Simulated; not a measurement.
# Atomic motion in the optical modes of TaN

TaN, hexagonal, space group P6̄2m (No. 189), a = 5.178 Å and c = 2.896 Å. The arrows show how the atoms move in one of the vibrations at the zone centre; half a period later all arrows turn round. Modes computed with PBEsol by linear response (a plane-wave cutoff of 420 eV and 9 × 9 × 12 k-points), at the computed lattice constants.

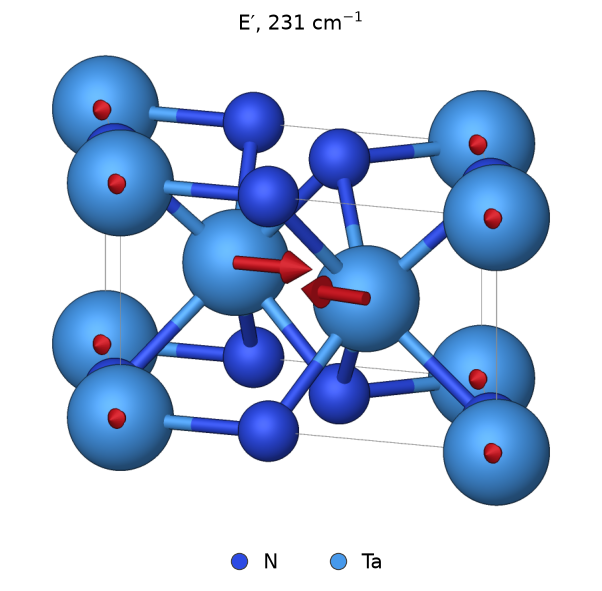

The E′ mode at 231 cm⁻¹ is twofold, so the motion can also point elsewhere; in it Ta has 100 % of the kinetic energy.

The run (DFPT phonons, PBEsol, TaN, 6 atoms, k-mesh 9×9×12, cutoff 420 eV) took 66 s on 8 threads of Arm Neoverse V2, shared host.
